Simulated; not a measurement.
# HfN: what the fields show

Input

```
crystal:
  lattice:
    - [0.0, 2.19123, 2.259]
    - [2.19123, 0.0, 2.259]
    - [2.19123, 2.19123, 0.0]
  atoms:
    - { symbol: Hf, position: [0.0, 0.0, 0.0] }
    - { symbol: "N", position: [0.5, 0.5, 0.5] }
kpoints:
  mp_grid: { grid: [10, 10, 10] }
scf:
  occupations: { method: fermi_dirac, width: 0.03 }
hamiltonian:
  xc: pbe
  pseudopotentials: { kind: paw }
output:
  forces: true
  stress: true
  eigenvalues: true
  efg: { contact_densities: true }
  write_density: true
  write_potential: true
  elf: true
  volumetric_format: npy
```

Run with:

```sh
dft run input.yaml --threads 1 --pin off --max-ram 2048MiB --backend cpu --events-out ev --progress --plain --runs-dir out
```

Below, planes, directions and counts refer to the conventional cell (a = 3.10 Å, b = 3.10 Å, c = 4.52 Å, α = 90.00°, β = 90.00°, γ = 90.00°).

Space group I4/mmm; computed pressure about 26 GPa in this cell; computed without spin polarisation.

These are results of DFT, PBE, PAW with the program's default frozen-core files, scalar-relativistic, not measurements.

Core electrons are frozen (PAW), and the valence fields are smoothed inside the atomic spheres.

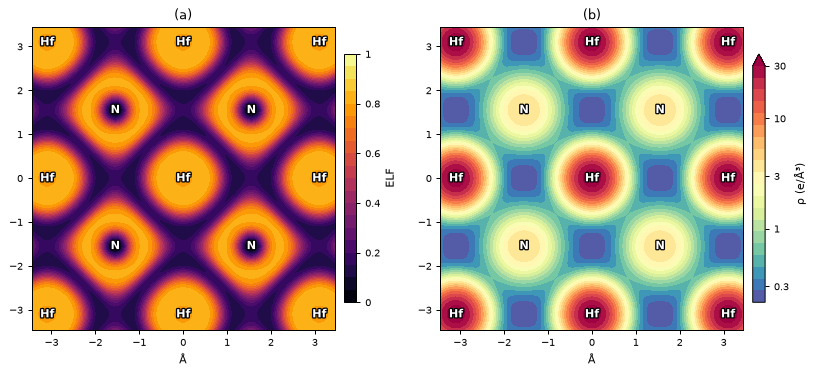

Figure 1. (a) ELF; (b) valence pseudo-density on the (001) plane of the conventional cell.

### Read the bonding off the picture.

The section cuts through Hf and N sites.
Hf–N (2.19 Å): ρ at the midpoint is about 0.6 e/Å³; the ELF peaks at about 0.80 in the valence shell of N, 0.6 Å from its nucleus, and drops to about 0.15 between the two atoms: no shared electron pair shows on this line.
Hf–Hf (3.10 Å): ρ at the midpoint is about 0.22 e/Å³; the ELF is about 0.15 at the midpoint; no shared electron pair shows on this line.
Between the atoms the lowest density in this plane is 0.22 e/Å³.
The features right at Hf lie inside the PAW spheres, where the map follows smoothed inner orbitals and isn't to be read closely.

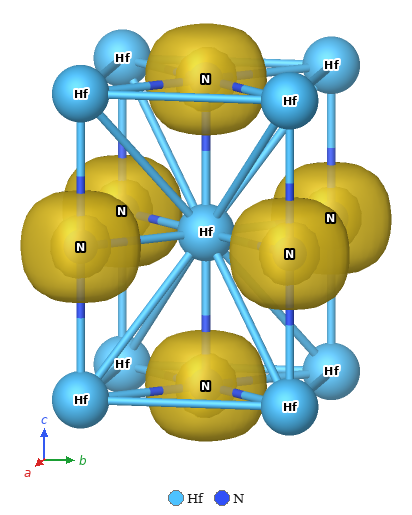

Figure 2. Isosurface of the ELF at 0.7 (yellow), seen slightly off an axis. Core shells and regions of very low density are left out. Sticks mark near contacts.

### Identify the bonds, lone pairs and shells in this picture.

The surface consists of two regions wrapped around N (the valence shell of each), counted in one cell of 4 atoms. Any copies at cell faces, edges or corners count once.

### Metal or insulator at this level of theory?

It is gapless in this calculation (a metal or semimetal).

Time and hardware: the run behind this (2 atoms in its input) took 5.4 s of wall time on one thread of Arm Neoverse V1, with a peak memory of 0.38 GiB. The host was shared with other jobs. The program was a development build.
